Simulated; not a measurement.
## Run report: TaCo3, single-point calculation (part 1 of 3)

The run: single-point calculation of TaCo3 (Pm-3m, 4 atoms in the cell). Method and program: DFT PBE, scalar-relativistic, plane waves, PAW, spin-polarised.

The structure derives from an entry of the Crystallography Open Database. Figures and captions count atoms from 1; the log counts them from 0 in places.

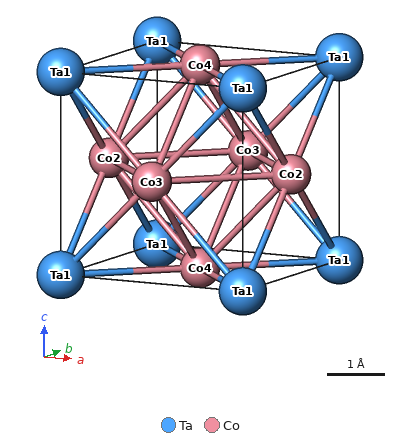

Fig. 1: The structure as given in the input (ball-and-stick view of the cell of the calculation, seen at an oblique angle; atoms are numbered from 1 in the order of the input). Near neighbours in the crystal (not all of them lie inside the picture): Ta has 12 Co at 2.60 Å; Co has 8 Co at 2.60 Å and 4 Ta at 2.60 Å.

Input:
```yaml
crystal:
  lattice:
    - [3.67, 0.0, 0.0]
    - [0.0, 3.67, 0.0]
    - [0.0, 0.0, 3.67]
  atoms:
    - { symbol: Ta, position: [0.0, 0.0, 0.0] }
    - { symbol: Co, position: [0.0, 0.5, 0.5], spin: 3.0 }
    - { symbol: Co, position: [0.5, 0.0, 0.5], spin: 3.0 }
    - { symbol: Co, position: [0.5, 0.5, 0.0], spin: 3.0 }
basis:
  ecutwfc: 420
kpoints:
  mp_grid: { grid: [6, 6, 6] }
hamiltonian:
  xc: pbe
scf:
  occupations: { method: gaussian, width: 0.1 }
  lower_state_search: "off"
output:
  forces: true
  stress: true
  eigenvalues: true
  populations: true
magnetization:
  spin_polarized: true
```

Machine: 2 threads of Intel Xeon (Sapphire Rapids), 16 GiB of memory available, shared host.

Run as:
```bash
dft run input.yaml --threads 2 --pin off --max-ram 5120MiB --backend cpu --events-out ev --progress --plain --runs-dir out
```

The program's output:
```
Engine: dft, x86_64-unknown-linux-gnu
Pseudopotentials: kind: paw
Pseudopotential: Ta, paw, valence charge 13, recommended cutoff 420 eV (normal), Ta.paw
Pseudopotential: Co, paw, valence charge 17, recommended cutoff 420 eV (normal), Co.paw
Functional definition: PBE
  parameter kappa = 0.804
  parameter beta = 0.06672455060314922
  exchange = pbe_x(kappa = kappa, mu = beta*pi^2/3)
  correlation = pbe_c(beta = beta)
Crystal: 4 atoms, lattice volume = 49.431 Å³
Basis set: ecut = 420 eV, 949 PW (Γ), exchange–correlation on 50×50×50 points (8 copies of the dense FFT grid, shifted against one another)
Bands: 44, of which v1, the nominal top of the filled ones, is band 32 counted from 1 (31 counted from 0)
Symmetry: 48 space group operations
Space group: Pm-3m (ITA 221), of the structure as read, at distance tolerance 3.7e-5 Å
Magnetic group: BNS 221.92 (UNI 1594), of the structure as read, at distance tolerance 3.7e-5 Å
k-points: 20 of 216
Non-local potential: Ta, projectors of the file, l = 0: 3, l = 1: 2, l = 2: 2, l = 3: 1
Non-local potential: Co, projectors of the file, l = 0: 3, l = 1: 2, l = 2: 3, l = 3: 1
PAW form: soft (Blöchl's): semilocal exchange-correlation on the pseudo side does not see the compensation charge
PAW one-centre angular grid: Ta, 590 points (default); XC on 64 Gauss nodes
PAW one-centre angular grid: Co, 590 points (default); XC on 64 Gauss nodes
Initial density: superposition of atomic densities (chi_scale 0.1, normalization cell)
Starting moments: Σ|m| = 9 μB on 3 of 4 sites
Initial wavefunctions: pseudopotential atomic-orbital guess
Functional: x = pbe(κ = 0.804, μ = 0.2195149727645171), c = pbe(β = 0.06672455060314922)
```

The PBE single point behind this (4 atoms in its input) took 25 s of wall time on 2 threads of Intel Xeon Platinum 8488C (Sapphire Rapids). The machine was shared, so the time is rough. The program was a development build.
